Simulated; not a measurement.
# K₂Se: single-point calculation

The run: single-point calculation of K₂Se (Fm-3m, 3 atoms in the cell). Method and program: DFT, PBEsol, PAW with the program's default frozen-core files, scalar-relativistic; levels at fixed fractional wave vectors of a strained or displaced cell, no spin polarisation.

The structure derives from an entry of the Crystallography Open Database. It belongs to a series of runs on one base structure; here: all lengths changed by +0.5 %, PAW files. Figures and captions count atoms from 1; the log counts them from 0 in places.

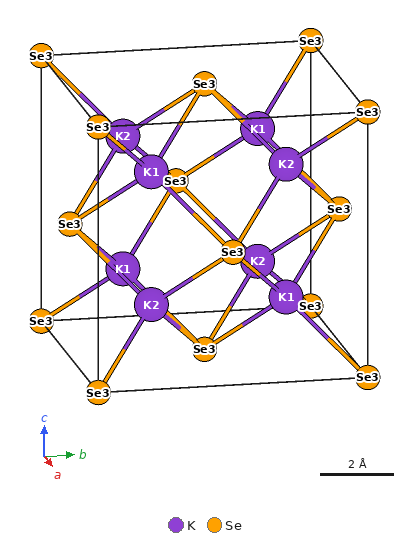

*The input geometry (ball-and-stick view of the cell 4 times as large as that of the calculation, set on its symmetry axes, seen slightly off an axis; atoms are numbered from 1 in the order of the input). An atom can appear more than once, as a periodic image.*

### Input
```yaml
crystal:
  lattice:
    - [0.0, 3.82387099429, 3.82387099429]
    - [3.82387099429, 0.0, 3.82387099429]
    - [3.82387099429, 3.82387099429, 0.0]
  atoms:
    - { symbol: K, position: [0.25, 0.25, 0.25] }
    - { symbol: K, position: [0.75, 0.75, 0.75] }
    - { symbol: Se, position: [0.0, 0.0, 0.0] }
kpoints:
  mp_grid: { grid: [6, 6, 6] }
scf:
  occupations: { method: fixed }
  convergence: { dr2_threshold: 1.0e-10 }
hamiltonian:
  xc: pbesol
  pseudopotentials: { kind: paw }
output:
  forces: true
  stress: true
  eigenstates:
    kpoints:
      - [0.0, 0.0, 0.0]
      - [0.0, -0.5, -0.5]
      - [-0.5, 0.0, -0.5]
      - [-0.5, -0.5, 0.0]
      - [-0.5, 0.0, 0.0]
      - [0.0, -0.5, 0.0]
      - [0.0, 0.0, -0.5]
      - [-0.5, -0.5, -0.5]
  eigenvalues: true
```

Machine: 2 threads of Intel Xeon @ 2.90GHz (Ice Lake), 16 GiB of memory available, shared host.

Launch command:
```bash
dft run input.yaml --threads 2 --pin off --max-ram 6144MiB --backend cpu --events-out ev --progress --plain --runs-dir out
```

### Output
```
Engine: dft, x86_64-unknown-linux-gnu
Pseudopotentials: kind: paw
Pseudopotential: K, paw, valence charge 9, recommended cutoff 420 eV (normal), K.paw
Pseudopotential: Se, paw, valence charge 16, recommended cutoff 420 eV (normal), Se.paw
Functional definition: PBEsol
  exchange = pbesol_x
  correlation = pbesol_c
Crystal: 3 atoms, lattice volume = 111.825 Å³
Basis set: ecut = 420 eV, 2133 PW (Γ), exchange–correlation on 80×80×80 points (8 copies of the dense FFT grid, shifted against one another)
Bands: 21, of which v1, the nominal top of the filled ones, is band 17 counted from 1 (16 counted from 0)
Symmetry: 48 space group operations
Space group: Fm-3m (ITA 225), of the structure as read, at distance tolerance 4.8e-5 Å
k-points: 16 of 216
Non-local potential: K, projectors of the file, l = 0: 3, l = 1: 2, l = 2: 2
Non-local potential: Se, projectors of the file, l = 0: 2, l = 1: 2, l = 2: 3, l = 3: 1
PAW form: soft (Blöchl's): semilocal exchange-correlation on the pseudo side does not see the compensation charge
PAW frozen core: K, regenerated for the run's functional, and the local potential with it (the file was generated under x = pbe(κ = 0.804, μ = 0.2195149727645171), c = pbe(β = 0.06672455060314922))
PAW frozen core: Se, regenerated for the run's functional, and the local potential with it (the file was generated under x = pbe(κ = 0.804, μ = 0.2195149727645171), c = pbe(β = 0.06672455060314922))
PAW one-centre angular grid: K, 110 points (default); XC on 64 Gauss nodes
PAW one-centre angular grid: Se, 590 points (default); XC on 64 Gauss nodes
Initial density: superposition of atomic densities (neutral atoms: chi_scale 0, normalization atom), corrected by the library's trained network
Initial wavefunctions: pseudopotential atomic-orbital guess
Functional: x = pbesol(κ = 0.804, μ = 0.12345679012345678), c = pbesol(β = 0.046)
SCF iter   1: F=—  HF=-8459.532349 eV  |F-HF|=—  |Δ(HF+E_count)|=         —  Δρ=1.96e-3  dr2=3.93e-3  ethr=1.77e-3  ⟨swp⟩=4.8  Hψ=1332  notcnv=0  defer=28
preconditioner: auto → none  [insulator: Δε(μ)=2.078 eV  Ē_g=13.782 eV  n_scr=14 (ndim 8)  ℏωp=15.7 eV  f_vac=0.191  ε∞_Penn≈2.3]
SCF iter   2: F=—  HF=-8459.530159 eV  |F-HF|=—  |Δ(HF+E_count)|=   2.19e-3  Δρ=7.38e-4  dr2=2.48e-4  ethr=1.16e-5  ⟨swp⟩=2.1  Hψ=691  notcnv=0  defer=29
SCF iter   3: F=—  HF=-8459.530212 eV  |F-HF|=—  |Δ(HF+E_count)|=   5.31e-5  Δρ=2.60e-4  dr2=4.34e-5  ethr=7.30e-7  ⟨swp⟩=3.0  Hψ=623  notcnv=0  defer=28
SCF iter   4: F=—  HF=-8459.530232 eV  |F-HF|=—  |Δ(HF+E_count)|=   1.98e-5  Δρ=7.68e-5  dr2=7.44e-6  ethr=1.28e-7  ⟨swp⟩=3.0  Hψ=536  notcnv=0  defer=26
SCF iter   5: F=—  HF=-8459.530233 eV  |F-HF|=—  |Δ(HF+E_count)|=   1.17e-6  Δρ=9.57e-6  dr2=1.25e-7  ethr=2.19e-8  ⟨swp⟩=3.0  Hψ=608  notcnv=0  defer=2
SCF iter   6: F=—  HF=-8459.530233 eV  |F-HF|=—  |Δ(HF+E_count)|=   3.36e-7  Δρ=3.86e-6  dr2=1.31e-8  ethr=3.68e-10  ⟨swp⟩=2.0  Hψ=388  notcnv=0
SCF iter   7: F=—  HF=-8459.530233 eV  |F-HF|=—  |Δ(HF+E_count)|=   5.51e-8  Δρ=2.87e-7  dr2=1.57e-10  ethr=3.86e-11  ⟨swp⟩=2.2  Hψ=525  notcnv=0
SCF iter   8: F=-8459.530233 eV  HF=-8459.530233 eV  |F-HF|=3.64e-12  |Δ(HF+E_count)|=  5.95e-10  Δρ=6.59e-8  dr2=3.14e-12  ethr=1.00e-12  ⟨swp⟩=7.1  Hψ=1498  notcnv=0
SCF 1 converged in 8 iterations: F = -8459.530233 eV  dr2 = 3.14e-12
  greatest PAW one-centre occupation: 1.000 electrons in one spin orbital (limit 2), on the Se atom at site 2 (counted from 0), in its partial waves of l = 2
NSCF: frozen V_eff on 8 k-points
SCF converged after 8 iterations
Free energy (F): -8459.530233 eV
Harris-Foulkes:  -8459.530233 eV  (|F-HF|=3.64e-12)
Internal energy: -8459.530233 eV  (E = F + TS)
E sigma→0 (E₀):  -8459.530233 eV
Fermi energy:    2.780262 eV
--- Per-component energies (eV) ---
  E_band       = -644.552453
  E_kinetic    = 627.157561
  E_local      = -4270.263963  (includes V_loc(G=0)·N_el)
  E_nonlocal   = -565.786329
  E_hartree    = 1915.717456
  E_xc         = -370.931203
  E_vxc        = -426.313980  (∫ρ·V_xc dr)
  E_paw        = -3391.362101  (= ΣΔE_a)
  E_vpaw       = 159.219937  (= ΣTr[D̂ρ^β])
  E_aug_tail   = -0.000584  (compensation charges beyond the density's cutoff)
  E_ewald      = -2405.285289
  E_core_change = 1.224221  (= ΣΔE_core)
  E_smearing   = -0.000000  (= −TS)
  E_closure    = 0.000000  (closes the sum)
  Σ components = -8459.530233   (vs F -8459.530233, Δ=0.00e0)
--- Forces (eV/Å), atoms counted from 1 ---
  atom   1  K      0.00000000     0.00000000     0.00000000
  atom   2  K      0.00000000     0.00000000     0.00000000
  atom   3  Se    -0.00000000     0.00000000     0.00000000
  max |Σ_I F_I| component: 1.85e-17 eV/Å
--- Stress (GPa, compression-positive) ---
       -0.242745      -0.000000      -0.000000
       -0.000000      -0.242745      -0.000000
        0.000000      -0.000000      -0.242745
  P = ⅓ Tr σ = -0.2427 GPa (-2.427 kbar)
--- Band table (eV; the first three rows and the last of 16) ---
  k-point 0: bands = ["-42.1097", "-42.1097", "-42.1097", "-42.1080", "-42.1080", "-26.3498", "-26.2911", "-9.9986", "-9.9986", "-9.9986", "-9.8103", "-9.8103", "-9.8103", "-7.2628", "2.6347", "2.6347", "2.6347", "4.8609", "8.0669", "8.0669", "10.1227"]
  k-point 1: bands = ["-42.1097", "-42.1097", "-42.1097", "-42.1080", "-42.1080", "-26.3456", "-26.2948", "-9.9943", "-9.9876", "-9.9876", "-9.8469", "-9.8243", "-9.8243", "-7.2155", "2.4175", "2.6617", "2.6617", "5.4323", "8.0836", "8.0836", "9.4882"]
  k-point 2: bands = ["-42.1097", "-42.1097", "-42.1097", "-42.1080", "-42.1080", "-26.3346", "-26.3052", "-9.9944", "-9.9563", "-9.9563", "-9.9071", "-9.8617", "-9.8617", "-7.1264", "2.1715", "2.7157", "2.7157", "6.4607", "8.1895", "8.1895", "8.3661"]
  k-point 15: bands = ["-42.1097", "-42.1097", "-42.1097", "-42.1080", "-42.1080", "-26.3243", "-26.3145", "-10.1629", "-10.0620", "-9.9826", "-9.8492", "-9.7747", "-9.7624", "-7.0406", "2.1783", "2.5688", "2.7641", "6.2465", "7.9823", "8.6836", "9.2702"]
```

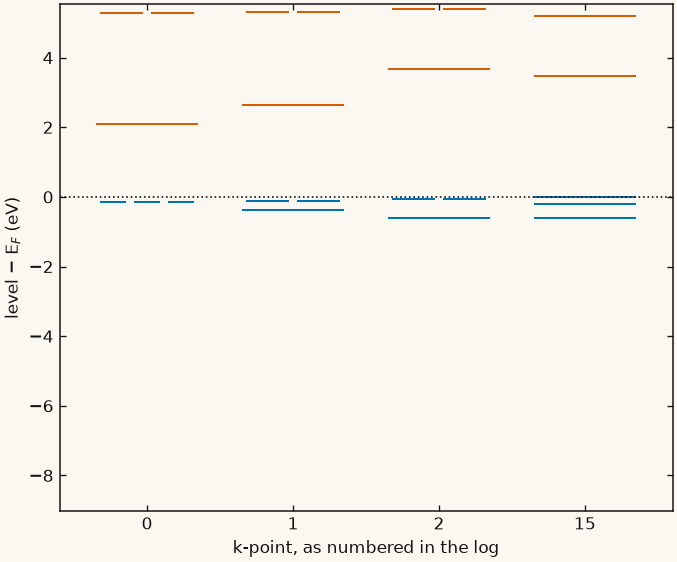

*Kohn–Sham levels near the Fermi level (dotted) at the few k-points that the log prints; levels within 0.02 eV of each other stand side by side.*

Among these points the highest filled and lowest empty levels are 2.10 eV apart; the gap on the full mesh, 2.08 eV, has an edge at a point that isn't printed.

### Summary

- outcome: converged
- space group (tolerance 0.01 Å): Fm-3m (225)
- electrons treated: 34
- free energy: −8459.5302 eV
- Fermi energy: 2.780 eV
- gap on the k-point mesh: 2.08 eV
- pressure: −0.24 GPa
- largest force (length of the vector): under 0.001 eV/Å
- wall time: 2.8 s (CPU time 4.8 s)
- peak memory: 0.42 GiB
